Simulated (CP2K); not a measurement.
# CS (carbon monosulfide): BLYP-D3(BJ)/DZVP-MOLOPT-SR-GTH (core potential)

What is the vertical singlet–triplet gap of CS (carbon monosulfide) at BLYP-D3(BJ)/DZVP-MOLOPT-SR-GTH (core potential)? 

Program for the calculation: CP2K 2026.2.

**Experimental background.**

From NIST CCCBDB, for the gas: dipole moment 1.98 D.

The results are compared with them further down.

### Step 1. The system as given

The species is CS (2 atoms), meant as a singlet with charge 0. As SMILES, `[C-]#[S+]`. The bond length is the measured one.

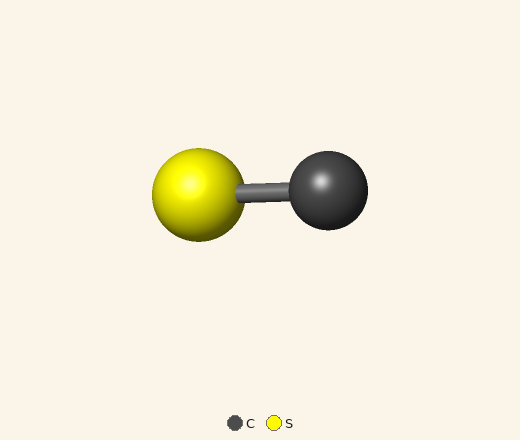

The structure, seen from a chosen angle (carbon dark grey, sulfur yellow).

### Step 2. The energy at BLYP-D3(BJ)/DZVP-MOLOPT-SR-GTH (core potential)

Contents of job.inp:

```
&GLOBAL
  PROJECT job
  RUN_TYPE ENERGY
  PRINT_LEVEL MEDIUM
&END GLOBAL

&FORCE_EVAL
  METHOD Quickstep
  &DFT
    BASIS_SET_FILE_NAME BASIS_MOLOPT
    POTENTIAL_FILE_NAME GTH_POTENTIALS
    CHARGE 0
    MULTIPLICITY 1
    &QS
      METHOD GPW
      EPS_DEFAULT 1.0E-10
    &END QS
    &MGRID
      CUTOFF 400
      REL_CUTOFF 50
      NGRIDS 4
    &END MGRID
    &POISSON
      PERIODIC NONE
      POISSON_SOLVER MULTIPOLE
    &END POISSON
    &SCF
      SCF_GUESS ATOMIC
      EPS_SCF 1.0E-06
      MAX_SCF 100
      ADDED_MOS 3
      &DIAGONALIZATION
        ALGORITHM STANDARD
      &END DIAGONALIZATION
      &MIXING
        METHOD DIRECT_P_MIXING
        ALPHA 0.4
      &END MIXING
    &END SCF
    &XC
      &XC_FUNCTIONAL BLYP
      &END XC_FUNCTIONAL
      &VDW_POTENTIAL
        POTENTIAL_TYPE PAIR_POTENTIAL
        &PAIR_POTENTIAL
          TYPE DFTD3(BJ)
          PARAMETER_FILE_NAME dftd3.dat
          REFERENCE_FUNCTIONAL BLYP
          R_CUTOFF 15
        &END PAIR_POTENTIAL
      &END VDW_POTENTIAL
    &END XC
    &PRINT
      &MOMENTS
        PERIODIC F
        REFERENCE COM
        MAX_MOMENT 1
      &END MOMENTS
      &MO ON
        ENERGIES T
        OCCUPATION_NUMBERS T
        NDIGITS 6
        &EACH
          QS_SCF 0
        &END EACH
        ADD_LAST NUMERIC
      &END MO
      &HIRSHFELD OFF
      &END HIRSHFELD
    &END PRINT
  &END DFT
  &SUBSYS
    &CELL
      ABC [angstrom] 7 7 8.5
      PERIODIC NONE
    &END CELL
    &COORD
      C      0.000000     0.000000     0.000000
      S      0.000000     0.000000     1.534941
    &END COORD
    &TOPOLOGY
      &CENTER_COORDINATES
      &END CENTER_COORDINATES
    &END TOPOLOGY
    &KIND C
      BASIS_SET DZVP-MOLOPT-SR-GTH-q4
      POTENTIAL GTH-BLYP-q4
    &END KIND
    &KIND S
      BASIS_SET DZVP-MOLOPT-SR-GTH-q6
      POTENTIAL GTH-BLYP-q6
    &END KIND
  &END SUBSYS
&END FORCE_EVAL
```

Run with:

```sh
$ OMP_NUM_THREADS=1 cp2k.psmp job.inp > job.out
```

Log:

```text
CP2K| version string:                                       CP2K version 2026.2
[...]
 GLOBAL| Method name                                                        CP2K
[...]
 GLOBAL| Run type                                                         ENERGY
[...]
 DFT| Spin restricted Kohn-Sham (RKS) calculation                            RKS
 DFT| Multiplicity                                                             1
[...]
 DFT| Charge                                                                   0
[...]
 FUNCTIONAL| BECKE88:
 FUNCTIONAL| LYP:
[...]
 QS| Method:                                                                 GPW
[...]
 QS| Density cutoff [a.u.]:                                                200.0
[...]
 QS| Relative density cutoff [a.u.]:                                        25.0
[...]
                             - Atoms:                                          2
[...]
                             - Spherical basis functions:                     26
[...]
 Number of electrons:                                                         10
[...]
     1 P_Mix/Diag. 0.40E+00    0.3     0.63065939       -15.5802169745 -1.56E+01
[...]
    14 DIIS/Diag.  0.37E-06    0.3     0.00000017       -15.7219397789 -1.26E-12
  *** SCF run converged in    14 steps ***
[...]
  Overlap energy of the core charge distribution:               0.00000061654837
  Self energy of the core charge distribution:                -37.53054263835548
  Core Hamiltonian energy:                                      9.30147714468240
  Hartree energy:                                              16.29416326794762
  Exchange-correlation energy:                                 -3.78480002440179
  Dispersion energy:                                           -0.00223814529731
  Total energy:                                               -15.72193977887619
[...]
                     Mulliken Population Analysis
 #  Atom  Element  Kind  Atomic population                           Net charge
       1     C        1          4.023556                             -0.023556
       2     S        2          5.976444                              0.023556
 # Total charge                             10.000000                  0.000000
[...]
  Dipole moment [Debye]
    X= -0.7312919E-11 Y= -0.7309760E-11 Z=  0.1807335E+01  Total=      1.8073347
 ENERGY| Total FORCE_EVAL ( QS ) energy [hartree]            -15.721939778876191
[...]
```

It took 5.4 s on 1 thread of Arm Neoverse V2, shared host; peak memory 0.46 GiB.

### Step 3. The triplet

Contents of run.inp:

```
&FORCE_EVAL
  METHOD Quickstep
  &DFT
    BASIS_SET_FILE_NAME BASIS_MOLOPT
    POTENTIAL_FILE_NAME GTH_POTENTIALS
    MULTIPLICITY 3
    UKS T
    &QS
      METHOD GPW
      EPS_DEFAULT 1.0E-10
    &END QS
    &MGRID
      CUTOFF 400
      REL_CUTOFF 50
      NGRIDS 4
    &END MGRID
    &POISSON
      PERIODIC NONE
      POISSON_SOLVER MULTIPOLE
    &END POISSON
    &SCF
      SCF_GUESS ATOMIC
      EPS_SCF 1.0E-06
      MAX_SCF 150
      ADDED_MOS 3
      &DIAGONALIZATION
        ALGORITHM STANDARD
      &END DIAGONALIZATION
      &MIXING
        METHOD BROYDEN_MIXING
        ALPHA 0.2
        NBUFFER 4
      &END MIXING
    &END SCF
    # functional
    &XC
      &XC_FUNCTIONAL BLYP
      &END XC_FUNCTIONAL
      &VDW_POTENTIAL
        POTENTIAL_TYPE PAIR_POTENTIAL
        &PAIR_POTENTIAL
          TYPE DFTD3(BJ)
          PARAMETER_FILE_NAME dftd3.dat
          REFERENCE_FUNCTIONAL BLYP
          R_CUTOFF 15
        &END PAIR_POTENTIAL
      &END VDW_POTENTIAL
    &END XC
    &PRINT
      &MOMENTS
        PERIODIC F
        REFERENCE COM
        MAX_MOMENT 1
      &END MOMENTS
      &MO ON
        ENERGIES T
        OCCUPATION_NUMBERS T
        NDIGITS 6
        &EACH
          QS_SCF 0
        &END EACH
        ADD_LAST NUMERIC
      &END MO
      &HIRSHFELD OFF
      &END HIRSHFELD
    &END PRINT
  &END DFT
  &SUBSYS
    # box in angstrom
    &CELL
      ABC 7 7 8.5
      PERIODIC NONE
    &END CELL
    &COORD
      C      0.000000     0.000000     0.000000
      S      0.000000     0.000000     1.534941
    &END COORD
    &TOPOLOGY
      &CENTER_COORDINATES
      &END CENTER_COORDINATES
    &END TOPOLOGY
    &KIND C
      BASIS_SET DZVP-MOLOPT-SR-GTH-q4
      POTENTIAL GTH-BLYP-q4
    &END KIND
    &KIND S
      BASIS_SET DZVP-MOLOPT-SR-GTH-q6
      POTENTIAL GTH-BLYP-q6
    &END KIND
  &END SUBSYS
&END FORCE_EVAL

&GLOBAL
  PROJECT run
  RUN_TYPE ENERGY
  PRINT_LEVEL MEDIUM
&END GLOBAL
```

Run with:

```sh
$ OMP_NUM_THREADS=1 cp2k.psmp run.inp > run.out
```

Log:

```text
CP2K| version string:                                       CP2K version 2026.2
[...]
 GLOBAL| Method name                                                        CP2K
[...]
 GLOBAL| Run type                                                         ENERGY
[...]
 DFT| Spin unrestricted (spin-polarized) Kohn-Sham calculation               UKS
 DFT| Multiplicity                                                             3
[...]
 DFT| Charge                                                                   0
[...]
 FUNCTIONAL| BECKE88:
 FUNCTIONAL| LYP:
[...]
 QS| Method:                                                                 GPW
[...]
 QS| Density cutoff [a.u.]:                                                200.0
[...]
 QS| Relative density cutoff [a.u.]:                                        25.0
[...]
                             - Atoms:                                          2
[...]
                             - Spherical basis functions:                     26
[...]
 Number of electrons:                                                          6
[...]
     1 NoMix/Diag. 0.20E+00    0.6     0.40507739       -15.6023771567 -1.56E+01
[...]
    31 Broy./Diag. 0.20E+00    0.8     0.00000071       -15.6125689877 -1.81E-06
  *** SCF run converged in    31 steps ***
[...]
  Overlap energy of the core charge distribution:               0.00000061654837
  Self energy of the core charge distribution:                -37.53054263835548
  Core Hamiltonian energy:                                      9.49530714474025
  Hartree energy:                                              16.25501918299806
  Exchange-correlation energy:                                 -3.83011514834643
  Dispersion energy:                                           -0.00223814529731
  Total energy:                                               -15.61256898771254
[...]
  Ideal and single determinant S**2 :                    2.000000       2.017467
[...]
                     Mulliken Population Analysis
 #  Atom  Element  Kind  Atomic population (alpha,beta) Net charge  Spin moment
       1     C        1         2.807665     1.172047     0.020288     1.635617
       2     S        2         3.192335     2.827953    -0.020288     0.364383
 # Total charge and spin        6.000000     4.000000     0.000000     2.000000
[...]
  Dipole moment [Debye]
    X=  0.4122666E-06 Y=  0.1631329E-05 Z= -0.1107516E-01  Total=      0.0110752
 ENERGY| Total FORCE_EVAL ( QS ) energy [hartree]            -15.612568987712542
[...]
```

Wall time 25 s (1 thread of Arm Neoverse V2, shared host); peak memory 0.87 GiB.

### Step 4. Outcome

At BLYP-D3(BJ)/DZVP-MOLOPT-SR-GTH (core potential):

| quantity | value |
| --- | --- |
| singlet: total energy | -15.72194 Eh |
| singlet: dipole moment | 1.81 D |
| singlet: HOMO energy | -6.35 eV |
| singlet: LUMO energy | -2.45 eV |
| singlet: HOMO–LUMO gap | 3.90 eV |
| singlet: dispersion energy | -5.88 kJ/mol |
| triplet: total energy | -15.61257 Eh |
| triplet: dipole moment | 0.01 D |
| triplet: HOMO energy (highest over α and β) | -3.36 eV |
| triplet: dispersion energy | -5.88 kJ/mol |
| triplet: ⟨S²⟩ | 2.017 |
| vertical energy of the triplet above the singlet | 2.976 eV |

In words: At this shape the triplet lies 2.98 eV (287 kJ/mol) above the singlet. At BLYP-D3(BJ)/DZVP-MOLOPT-SR-GTH: The measured dipole moment is 1.98 D (NIST CCCBDB); the computed value is 0.17 D (9 %) too low.
